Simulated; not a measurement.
# Si: an axial (c/a) deformation path

This session takes Si and sets out to follow an axial (c/a) deformation at fixed volume.

This is Si in the hcp structure; at room conditions it is diamond.

Computed with an electronic-structure code (DFT PBE+D3(BJ), scalar-relativistic, plane waves, PAW, unless a step's input says otherwise).

1 further run of the same task is left out (set aside as unsound or not needed).

**1. Starting point**

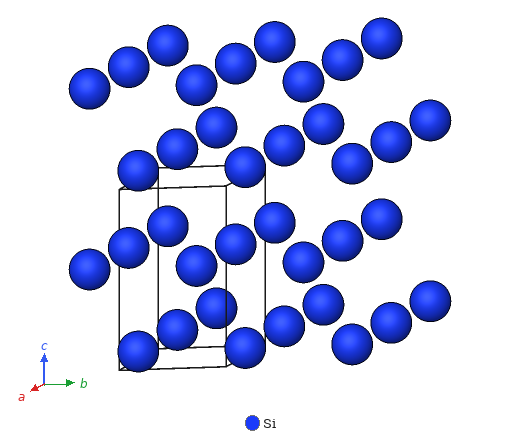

Start, viewed slightly off an axis; silicon blue. 3×3×2 cells are drawn.

Coordinates:

```
CELL_PARAMETERS angstrom
2.63700 0.00000 0.00000
-1.31850 2.28371 0.00000
0.00000 0.00000 4.50899
ATOMIC_POSITIONS crystal
Si 0.33333 0.66667 0.25000
Si 0.66667 0.33333 0.75000
```

It goes back to an entry of the Materials Project, which need not be the stable form.

This cell was relaxed beforehand with the same method: volume 13.58 Å³/atom, gap on the mesh none (metal).

**2. Zero of the scan**

Contents of input.yaml:

```yaml
crystal:
  lattice:
    - [2.636997338, 0.0, 0.0]
    - [-1.318498669, 2.2837066844, 0.0]
    - [0.0, 0.0, 4.5089914857]
  atoms:
    - { symbol: Si, position: [0.3333333333, 0.6666666667, 0.25] }
    - { symbol: Si, position: [0.6666666667, 0.3333333333, 0.75] }
basis:
  ecutwfc: 420
kpoints:
  mp_grid: { grid: [30, 30, 16] }
hamiltonian:
  xc: pbe
  dispersion: d3bj
scf:
  occupations: { method: gaussian, width: 0.15 }
output:
  forces: true
  stress: true
  eigenvalues: true
  write_density: true
  write_potential: true
  elf: true
  volumetric_format: npy
```

Command:

```
$ dft run input.yaml --threads 1 --pin off --max-ram 2560MiB --backend cpu --events-out ev --progress --plain --runs-dir out
```

Log (excerpt; [...] marks lines left out):

```text
Warning: RAYON_NUM_THREADS=1 ignored (pool sized by the plan → 1); use --threads N
[...]
Pseudopotentials: kind: paw
Pseudopotential: Si, paw, valence charge 4, recommended cutoff 420 eV (normal), Si.paw
Functional definition: PBE
[...]
Crystal: 2 atoms, lattice volume = 27.154 Å³
Basis set: ecut = 420 eV, 549 PW (Γ), exchange–correlation on 36×36×64 points (8 copies of the dense FFT grid, shifted against one another)
Bands: 8, of which v1, the nominal top of the filled ones, is band 4 counted from 1 (3 counted from 0)
Symmetry: 24 space group operations
Space group: P63/mmc (ITA 194), of the structure as read, at distance tolerance 3.0e-5 Å
k-points: 819 of 14400
[...]
SCF iter   1: F=—  HF=-1271.507048 eV  |F-HF|=—  |Δ(HF+E_count)|=         —  Δρ=3.37e-3  dr2=1.74e-3  ethr=1.77e-3  ⟨swp⟩=5.0  Hψ=48358  notcnv=0
[...]
SCF iter   6: F=-1271.507415 eV  HF=-1271.507415 eV  |F-HF|=0.00e0  |Δ(HF+E_count)|=  8.55e-11  Δρ=5.81e-8  dr2=3.12e-13  ethr=1.59e-12  ⟨swp⟩=4.0  Hψ=29372  notcnv=0
[...]
SCF converged after 6 iterations
Free energy (F): -1271.507415 eV
[...]
E sigma→0 (E₀):  -1271.503276 eV
Entropy (-TS):   -0.008277 eV (-4.139 meV/atom)
Fermi energy:    11.639945 eV
[...]
--- Forces (eV/Å), atoms counted from 1 ---
  atom   1  Si    -0.00000000    -0.00000000     0.00000000
  atom   2  Si     0.00000000     0.00000000     0.00000000
[...]
--- Stress (GPa, compression-positive) ---
       -0.057903      -0.000000       0.000000
        0.000000      -0.057903       0.000000
        0.000000       0.000000      -0.295074
  P = ⅓ Tr σ = -0.1370 GPa (-1.370 kbar)
--- Band table (eV; the first three rows and the last of 819) ---
  k-point 0: bands = ["-3.4331", "3.1604", "4.0557", "21.0828", "21.0828", "22.2403", "22.2403", "22.4366"]
[...]
```

Wall time 11 s (1 thread of Intel Xeon at 2.70GHz, shared host); peak memory 0.48 GiB.

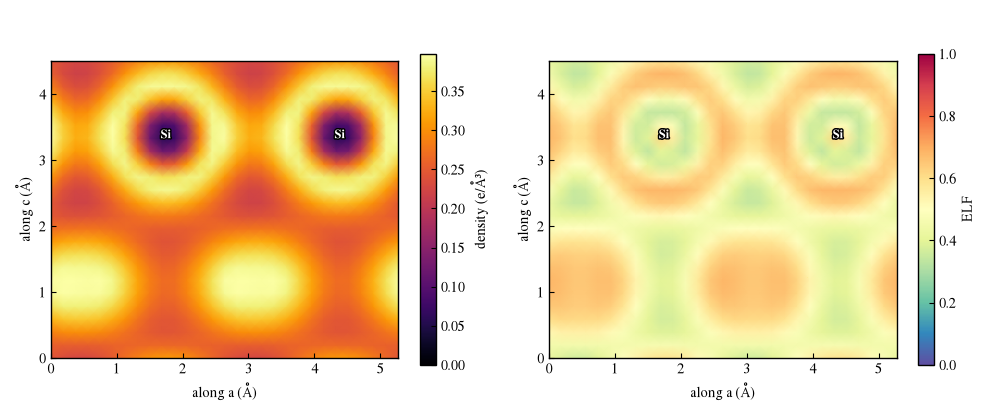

Density (left) and ELF (right) in a lattice plane of the grid's cell (edges 2.64 and 4.51 Å, at 0.333 of the third edge), which holds Si. Only atoms in the plane are labelled. Both are smooth fields of the valence electrons: close to the nuclei they are not physical.

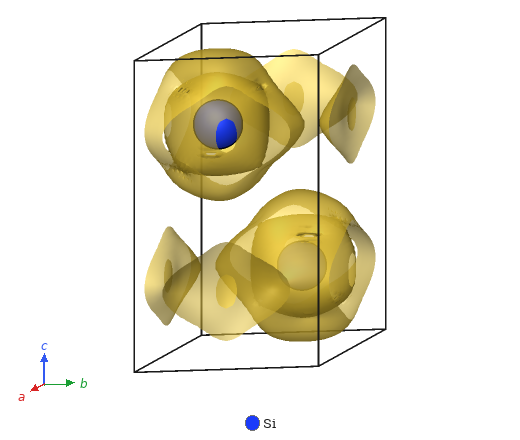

Surface of ELF = 0.62, drawn in one cell.

Maxima of ELF outside the ion cores: 0.70 on the Si–Si line, 0.9 Å from Si; 0.68 in the shell around Si, 0.9 Å from Si.

Reference values: F = -1271.5074 eV; pressure -0.14 GPa; largest force 0.000 eV/Å; gap on the mesh none (metal).

**3. Changed: eigensolver.kind davidson**

Edit input.yaml of step 2 so:

```diff
@@ -17,9 +17,6 @@
   occupations: { method: gaussian, width: 0.15 }
+  eigensolver: { kind: davidson }
 output:
   forces: true
+  eigenvalues: true
   stress: true
-  eigenvalues: true
-  write_density: true
-  write_potential: true
-  elf: true
-  volumetric_format: npy
```

Command:

```
$ dft run input.yaml --threads 1 --pin off --max-ram 2560MiB --backend cpu --events-out ev --progress --plain --runs-dir out
```

Log (excerpt; [...] marks lines left out):

```text
Warning: RAYON_NUM_THREADS=1 ignored (pool sized by the plan → 1); use --threads N
[...]
[... 3 set-up lines as earlier in the session ...]
[...]
Crystal: 2 atoms, lattice volume = 27.154 Å³
Basis set: ecut = 420 eV, 549 PW (Γ), exchange–correlation on 36×36×64 points (8 copies of the dense FFT grid, shifted against one another)
Bands: 8, of which v1, the nominal top of the filled ones, is band 4 counted from 1 (3 counted from 0)
[... 2 set-up lines as earlier in the session ...]
k-points: 819 of 14400
[...]
SCF iter   1: F=—  HF=-1271.507044 eV  |F-HF|=—  |Δ(HF+E_count)|=         —  Δρ=3.37e-3  dr2=1.73e-3  ethr=1.77e-3  ⟨swp⟩=6.9  Hψ=33425  notcnv=2
[...]
SCF iter   6: F=-1271.507415 eV  HF=-1271.507415 eV  |F-HF|=4.55e-13  |Δ(HF+E_count)|=  3.44e-10  Δρ=8.50e-8  dr2=7.28e-13  ethr=1.18e-12  ⟨swp⟩=3.8  Hψ=14392  notcnv=0
the search or the solves at the SCF's close seem to have found levels that the self-consistency loop had missed (the run counts 6). By its estimate they hold under 1e-12 electrons; where the run keeps them, the occupations were computed again with them
[...]
SCF converged after 6 iterations
Free energy (F): -1271.507415 eV
[...]
E sigma→0 (E₀):  -1271.503276 eV
Entropy (-TS):   -0.008277 eV (-4.139 meV/atom)
Fermi energy:    11.639945 eV
[...]
--- Forces (eV/Å), atoms counted from 1 ---
  atom   1  Si    -0.00000000    -0.00000000     0.00000000
  atom   2  Si     0.00000000     0.00000000     0.00000000
[...]
--- Stress (GPa, compression-positive) ---
       -0.057905       0.000000       0.000000
        0.000000      -0.057905       0.000000
        0.000000       0.000000      -0.295070
  P = ⅓ Tr σ = -0.1370 GPa (-1.370 kbar)
--- Band table (eV; the first three rows and the last of 819) ---
  k-point 0: bands = ["-3.4331", "3.1604", "4.0557", "21.0828", "21.0828", "22.2403", "22.2403", "22.4366"]
[...]
```

Run time: 13 s. Hardware: 1 thread of Intel Xeon at 2.70GHz, shared host; peak memory 0.41 GiB.

| run | ending | energy change | pressure (GPa) | gap (eV) | force (eV/Å) | cycles | time |
| --- | --- | --- | --- | --- | --- | --- | --- |
| step 2 | converged | 0 | -0.1 | 0.00 | 0.00 | 6 | 11 s |
| variant | converged | 0.0 meV/atom | -0.1 | 0.00 | 0.00 | 6 | 13 s |

Energy and cycle count are those of the reference, so the change (solver) left the result and the number of cycles as they were.

**4. Setting up an axial (c/a) deformation path**

At fixed volume and fractional coordinates, lengths along (0.000, 0.000, 1.000) are scaled against those across it; ρ is that ratio over its starting value.

**5. At ρ = 0.850**

Edit input.yaml of step 2 so:

```diff
@@ -2,5 +2,5 @@
   lattice:
-    - [2.636997338, 0.0, 0.0]
-    - [-1.318498669, 2.2837066844, 0.0]
-    - [0.0, 0.0, 4.5089914857]
+    - [2.783791575, 0.0, 0.0]
+    - [-1.3918957875, 2.4108342228, 0.0]
+    - [0.0, 0.0, 4.0459952233]
   atoms:
@@ -21,5 +21 @@
   eigenvalues: true
-  write_density: true
-  write_potential: true
-  elf: true
-  volumetric_format: npy
```

Command:

```
$ dft run input.yaml --threads 1 --pin off --max-ram 2560MiB --backend cpu --events-out ev --progress --plain --runs-dir out
```

Log (excerpt; [...] marks lines left out):

```text
Warning: RAYON_NUM_THREADS=1 ignored (pool sized by the plan → 1); use --threads N
[...]
[... 3 set-up lines as earlier in the session ...]
[...]
Crystal: 2 atoms, lattice volume = 27.154 Å³
Basis set: ecut = 420 eV, 553 PW (Γ), exchange–correlation on 40×40×60 points (8 copies of the dense FFT grid, shifted against one another)
Bands: 8, of which v1, the nominal top of the filled ones, is band 4 counted from 1 (3 counted from 0)
[... 2 set-up lines as earlier in the session ...]
k-points: 819 of 14400
[...]
SCF iter   1: F=—  HF=-1271.435371 eV  |F-HF|=—  |Δ(HF+E_count)|=         —  Δρ=3.17e-3  dr2=1.36e-3  ethr=1.77e-3  ⟨swp⟩=5.1  Hψ=49291  notcnv=0
[...]
SCF iter   6: F=-1271.435893 eV  HF=-1271.435893 eV  |F-HF|=2.05e-12  |Δ(HF+E_count)|=  3.84e-10  Δρ=1.17e-7  dr2=2.35e-12  ethr=4.77e-12  ⟨swp⟩=1.7  Hψ=22440  notcnv=0
[...]
SCF converged after 6 iterations
Free energy (F): -1271.435893 eV
[...]
E sigma→0 (E₀):  -1271.431486 eV
Entropy (-TS):   -0.008813 eV (-4.406 meV/atom)
Fermi energy:    11.575209 eV
[...]
--- Forces (eV/Å), atoms counted from 1 ---
  atom   1  Si     0.00000000    -0.00000000     0.00000000
  atom   2  Si     0.00000000     0.00000000     0.00000000
[...]
--- Stress (GPa, compression-positive) ---
       -0.385405       0.000000       0.000000
       -0.000000      -0.385405       0.000000
        0.000000       0.000000       6.463008
  P = ⅓ Tr σ = 1.8974 GPa (18.974 kbar)
--- Band table (eV; the first three rows and the last of 819) ---
  k-point 0: bands = ["-3.4536", "4.9330", "5.5997", "18.1750", "18.1750", "19.9870", "19.9870", "22.7372"]
[...]
```

It took 8.3 s on 1 thread of Intel Xeon at 2.70GHz, shared host; peak memory 0.49 GiB.

**6. The same system, input altered**

Edit input.yaml of step 5 so:

```diff
@@ -17,5 +17,7 @@
   occupations: { method: gaussian, width: 0.15 }
+  max_iter: 100
 output:
   forces: true
+  eigenvalues: true
   stress: true
-  eigenvalues: true
+accuracy: many
```

Command:

```
$ dft run input.yaml --threads 1 --pin off --max-ram 2560MiB --backend cpu --events-out ev --progress --plain --runs-dir out
```

Log:

```text
Error: YAML parse error: error: line 23 column 1: unknown variant `many`, expected one of low, medium, high
  --> <input>:23:1
   |
21 |   eigenvalues: true
22 |   stress: true
23 | accuracy: many
   | ^ unknown variant `many`, expected one of low, medium, high
```

Wall time 0.04 s (1 thread of Intel Xeon at 2.70GHz, shared host); peak memory 0.027 GiB.

**7. What went wrong**

The run ended at the input check. The line that matters: «line 23 column 1: unknown variant `many`, expected one of low, medium, high»

In the input, accuracy is many. A value is not one that its key takes.

The cure: delete accuracy (the default then holds).

**8. At ρ = 1.200**

Edit input.yaml of step 5 so:

```diff
@@ -2,5 +2,5 @@
   lattice:
-    - [2.783791575, 0.0, 0.0]
-    - [-1.3918957875, 2.4108342228, 0.0]
-    - [0.0, 0.0, 4.0459952233]
+    - [2.4815095031, 0.0, 0.0]
+    - [-1.2407547516, 2.1490502694, 0.0]
+    - [0.0, 0.0, 5.0917481304]
   atoms:
```

Command:

```
$ dft run input.yaml --threads 1 --pin off --max-ram 2560MiB --backend cpu --events-out ev --progress --plain --runs-dir out
```

Log (excerpt; [...] marks lines left out):

```text
Warning: RAYON_NUM_THREADS=1 ignored (pool sized by the plan → 1); use --threads N
[...]
[... 3 set-up lines as earlier in the session ...]
[...]
Crystal: 2 atoms, lattice volume = 27.154 Å³
Basis set: ecut = 420 eV, 515 PW (Γ), exchange–correlation on 36×36×72 points (8 copies of the dense FFT grid, shifted against one another)
Bands: 8, of which v1, the nominal top of the filled ones, is band 4 counted from 1 (3 counted from 0)
[... 2 set-up lines as earlier in the session ...]
k-points: 819 of 14400
[...]
SCF iter   1: F=—  HF=-1271.315747 eV  |F-HF|=—  |Δ(HF+E_count)|=         —  Δρ=3.66e-3  dr2=2.31e-3  ethr=1.77e-3  ⟨swp⟩=5.0  Hψ=49738  notcnv=0
[...]
SCF iter   6: F=-1271.315833 eV  HF=-1271.315833 eV  |F-HF|=2.61e-11  |Δ(HF+E_count)|=   1.97e-9  Δρ=4.72e-7  dr2=6.54e-11  ethr=8.94e-11  ⟨swp⟩=2.4  Hψ=22836  notcnv=0
[...]
SCF converged after 6 iterations
Free energy (F): -1271.315833 eV
[...]
E sigma→0 (E₀):  -1271.311513 eV
Entropy (-TS):   -0.008639 eV (-4.320 meV/atom)
Fermi energy:    11.566759 eV
[...]
--- Forces (eV/Å), atoms counted from 1 ---
  atom   1  Si     0.00000000    -0.00000000     0.00000000
  atom   2  Si    -0.00000000     0.00000000    -0.00000000
[...]
--- Stress (GPa, compression-positive) ---
       11.431539       0.000000      -0.000000
        0.000000      11.431539      -0.000000
       -0.000000      -0.000000      -8.255634
  P = ⅓ Tr σ = 4.8691 GPa (48.691 kbar)
--- Band table (eV; the first three rows and the last of 819) ---
  k-point 0: bands = ["-3.5689", "0.6549", "3.5115", "17.0012", "18.5257", "24.4993", "24.4993", "24.7757"]
[...]
```

Wall time 7.8 s (1 thread of Intel Xeon at 2.70GHz, shared host); peak memory 0.49 GiB.

**9. At ρ = 0.920**

Edit input.yaml of step 8 so:

```diff
@@ -2,5 +2,5 @@
   lattice:
-    - [2.4815095031, 0.0, 0.0]
-    - [-1.2407547516, 2.1490502694, 0.0]
-    - [0.0, 0.0, 5.0917481304]
+    - [2.7113177397, 0.0, 0.0]
+    - [-1.3556588699, 2.3480700403, 0.0]
+    - [0.0, 0.0, 4.2651859193]
   atoms:
```

Command:

```
$ dft run input.yaml --threads 1 --pin off --max-ram 2560MiB --backend cpu --events-out ev --progress --plain --runs-dir out
```

Log (excerpt; [...] marks lines left out):

```text
[...]
SCF converged after 6 iterations
Free energy (F): -1271.487954 eV
[...]
E sigma→0 (E₀):  -1271.483684 eV
Entropy (-TS):   -0.008541 eV (-4.271 meV/atom)
Fermi energy:    11.620149 eV
[...]
--- Forces (eV/Å), atoms counted from 1 ---
  atom   1  Si    -0.00000000     0.00000000     0.00000000
  atom   2  Si     0.00000000    -0.00000000     0.00000000
[...]
--- Stress (GPa, compression-positive) ---
       -1.209400       0.000000       0.000000
        0.000000      -1.209400       0.000000
        0.000000       0.000000       3.060464
  P = ⅓ Tr σ = 0.2139 GPa (2.139 kbar)
--- Band table (eV; the first three rows and the last of 819) ---
  k-point 0: bands = ["-3.4333", "4.3858", "4.4501", "19.5651", "19.5651", "21.0672", "21.0672", "23.7957"]
[...]
```

Run time: 7.4 s. Hardware: 1 thread of Intel Xeon at 2.70GHz, shared host; peak memory 0.49 GiB.

**10. Variant: mp_grid.grid [20, 20, 11]**

Edit input.yaml of step 9 so:

```diff
@@ -11,3 +11,3 @@
 kpoints:
-  mp_grid: { grid: [30, 30, 16] }
+  mp_grid: { grid: [20, 20, 11] }
 hamiltonian:
@@ -19,3 +19,3 @@
   forces: true
+  eigenvalues: true
   stress: true
-  eigenvalues: true
```

Command:

```
$ dft run input.yaml --threads 1 --pin off --max-ram 2560MiB --backend cpu --events-out ev --progress --plain --runs-dir out
```

Log (excerpt; [...] marks lines left out):

```text
Warning: RAYON_NUM_THREADS=1 ignored (pool sized by the plan → 1); use --threads N
[...]
[... 3 set-up lines as earlier in the session ...]
[...]
Crystal: 2 atoms, lattice volume = 27.154 Å³
Basis set: ecut = 420 eV, 537 PW (Γ), exchange–correlation on 40×40×60 points (8 copies of the dense FFT grid, shifted against one another)
Bands: 8, of which v1, the nominal top of the filled ones, is band 4 counted from 1 (3 counted from 0)
[... 2 set-up lines as earlier in the session ...]
k-points: 264 of 4400
[...]
SCF iter   1: F=—  HF=-1271.489334 eV  |F-HF|=—  |Δ(HF+E_count)|=         —  Δρ=3.48e-3  dr2=1.77e-3  ethr=1.77e-3  ⟨swp⟩=5.1  Hψ=15812  notcnv=0
[...]
SCF iter   6: F=-1271.489800 eV  HF=-1271.489800 eV  |F-HF|=2.27e-13  |Δ(HF+E_count)|=  2.02e-10  Δρ=1.26e-7  dr2=2.04e-12  ethr=6.89e-12  ⟨swp⟩=1.8  Hψ=7338  notcnv=0
[...]
SCF converged after 6 iterations
Free energy (F): -1271.489800 eV
[...]
E sigma→0 (E₀):  -1271.486230 eV
Entropy (-TS):   -0.007140 eV (-3.570 meV/atom)
Fermi energy:    11.606280 eV
[...]
--- Forces (eV/Å), atoms counted from 1 ---
  atom   1  Si     0.00000000    -0.00000000     0.00000000
  atom   2  Si     0.00000000     0.00000000     0.00000000
[...]
--- Stress (GPa, compression-positive) ---
       -1.397652      -0.000000       0.000000
       -0.000000      -1.397652       0.000000
        0.000000       0.000000       3.706280
  P = ⅓ Tr σ = 0.3037 GPa (3.037 kbar)
--- Band table (eV; the first three rows and the last of 264) ---
  k-point 0: bands = ["-3.4333", "4.3860", "4.4500", "19.5651", "19.5651", "21.0678", "21.0678", "23.7960"]
[...]
```

Run time: 2.8 s. Hardware: 1 thread of Intel Xeon at 2.70GHz, shared host; peak memory 0.35 GiB.

| run | ending | energy change | pressure (GPa) | gap (eV) | force (eV/Å) | cycles | time |
| --- | --- | --- | --- | --- | --- | --- | --- |
| step 9 | converged | 0 | 0.2 | 0.00 | 0.00 | 6 | 7.4 s |
| variant | converged | -0.9 meV/atom | 0.3 | 0.00 | 0.00 | 6 | 2.8 s |

Changing the k-point mesh moves the energy by -0.9 meV/atom. Sampling errors of the energy have no fixed sign. Cost: 2.8 s against 7.4 s.

**11. ρ = 1.100**

Edit input.yaml of step 9 so:

```diff
@@ -2,5 +2,5 @@
   lattice:
-    - [2.7113177397, 0.0, 0.0]
-    - [-1.3556588699, 2.3480700403, 0.0]
-    - [0.0, 0.0, 4.2651859193]
+    - [2.5545366016, 0.0, 0.0]
+    - [-1.2772683008, 2.2122935918, 0.0]
+    - [0.0, 0.0, 4.8047914127]
   atoms:
```

Command:

```
$ dft run input.yaml --threads 1 --pin off --max-ram 2560MiB --backend cpu --events-out ev --progress --plain --runs-dir out
```

Log (excerpt; [...] marks lines left out):

```text
[...]
SCF converged after 6 iterations
Free energy (F): -1271.455726 eV
[...]
E sigma→0 (E₀):  -1271.451446 eV
Entropy (-TS):   -0.008558 eV (-4.279 meV/atom)
Fermi energy:    11.625143 eV
[...]
--- Forces (eV/Å), atoms counted from 1 ---
  atom   1  Si     0.00000000    -0.00000000     0.00000000
  atom   2  Si     0.00000000     0.00000000     0.00000000
[...]
--- Stress (GPa, compression-positive) ---
        4.478398       0.000000       0.000000
       -0.000000       4.478398       0.000000
        0.000000       0.000000      -4.551339
  P = ⅓ Tr σ = 1.4685 GPa (14.685 kbar)
--- Band table (eV; the first three rows and the last of 819) ---
  k-point 0: bands = ["-3.4746", "1.8226", "3.7251", "19.5419", "20.4386", "22.8655", "22.8655", "23.5916"]
[...]
```

Run time: 8 s. Hardware: 1 thread of Intel Xeon at 2.70GHz, shared host; peak memory 0.49 GiB.

**12. At ρ = 0.960**

Edit input.yaml of step 11 so:

```diff
@@ -2,5 +2,5 @@
   lattice:
-    - [2.5545366016, 0.0, 0.0]
-    - [-1.2772683008, 2.2122935918, 0.0]
-    - [0.0, 0.0, 4.8047914127]
+    - [2.6731250786, 0.0, 0.0]
+    - [-1.3365625393, 2.3149942255, 0.0]
+    - [0.0, 0.0, 4.387935522]
   atoms:
@@ -21 +21,5 @@
   eigenvalues: true
+  write_density: true
+  write_potential: true
+  elf: true
+  volumetric_format: npy
```

Command:

```
$ dft run input.yaml --threads 1 --pin off --max-ram 2560MiB --backend cpu --events-out ev --progress --plain --runs-dir out
```

Log (excerpt; [...] marks lines left out):

```text
[...]
SCF converged after 6 iterations
Free energy (F): -1271.501752 eV
[...]
E sigma→0 (E₀):  -1271.496920 eV
Entropy (-TS):   -0.009665 eV (-4.832 meV/atom)
Fermi energy:    11.632730 eV
[...]
--- Forces (eV/Å), atoms counted from 1 ---
  atom   1  Si     0.00000000    -0.00000000    -0.00000000
  atom   2  Si     0.00000000     0.00000000     0.00000000
[...]
--- Stress (GPa, compression-positive) ---
       -0.694714       0.000000       0.000000
        0.000000      -0.694714       0.000000
        0.000000       0.000000       0.894035
  P = ⅓ Tr σ = -0.1651 GPa (-1.651 kbar)
--- Band table (eV; the first three rows and the last of 819) ---
  k-point 0: bands = ["-3.4299", "3.7538", "4.2351", "20.3336", "20.3336", "21.6629", "21.6629", "23.2535"]
[...]
```

It took 11 s on 1 thread of Intel Xeon at 2.70GHz, shared host; peak memory 0.47 GiB.

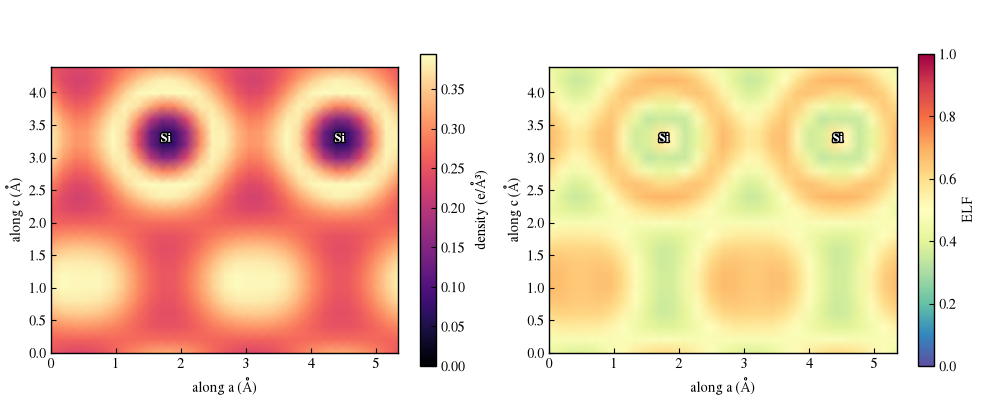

Density (left) and ELF (right) in a lattice plane of the grid's cell (edges 2.67 and 4.39 Å, at 0.333 of the third edge), which holds Si. Only atoms in the plane are labelled. Both are smooth fields of the valence electrons: close to the nuclei they are not physical.

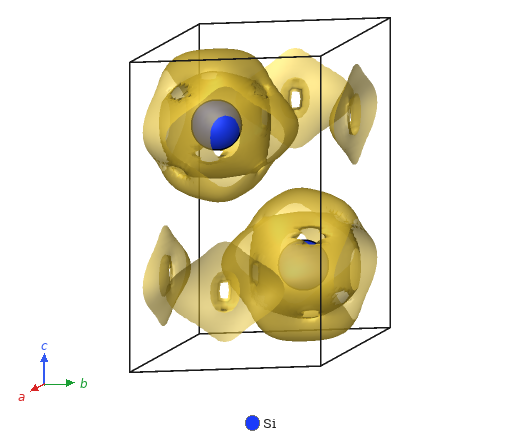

Surface of ELF = 0.63, drawn in one cell.

The highest ELF values outside the cores: 0.69 in the shell around Si, 0.9 Å from Si.

**13. A run with other settings**

Edit input.yaml of step 12 so:

```diff
@@ -15,11 +15,12 @@
   dispersion: d3bj
+  pseudopotentials: { kind: nc }
 scf:
   occupations: { method: gaussian, width: 0.15 }
+  max_iter: 75
 output:
   forces: true
+  eigenvalues: true
   stress: true
-  eigenvalues: true
-  write_density: true
-  write_potential: true
-  elf: true
-  volumetric_format: npy
+magnetization:
+  spin_polarized: true
+  spin_orbit: true
```

Command:

```
$ dft run input.yaml --threads 1 --pin off --max-ram 2560MiB --backend cpu --events-out ev --progress --plain --runs-dir out
```

Log:

```text
Error: 2 input errors — fix all and re-run
  1. inconsistent input (magnetization.spin_orbit, magnetization.noncollinear): true requires noncollinear: true — spin–orbit coupling acts on 2-spinor wavefunctions; set both flags
  2. inconsistent input (magnetization.spin_orbit, hamiltonian.pseudopotentials.kind): true requires a fully-relativistic hamiltonian.pseudopotentials.kind (nc_fr or paw_fr), or kind: all_electron without datasets and paw, which then solves Dirac's equation on LAPW. paw_fr resolves this project's PAW files (source: dft) by j as it reads them
```

It took 0.06 s on 1 thread of Intel Xeon at 2.70GHz, shared host; peak memory 0.038 GiB.

**14. What went wrong**

The run ended at the input check. Its message: «2 input errors — fix all and re-run 1. inconsistent input (magnetization.spin_orbit, magnetization.noncollinear): true requires noncollinear: true — spin–orbit coupling acts on 2-spinor wavefunctions; set both flags»

The suspect setting: magnetization.spin_orbit is true. Spin-orbit coupling needs two-component spinors and fully relativistic potentials, and the input doesn't provide both.

Fix: delete magnetization.spin_orbit (the default then holds).

[end of part 1 of 2]
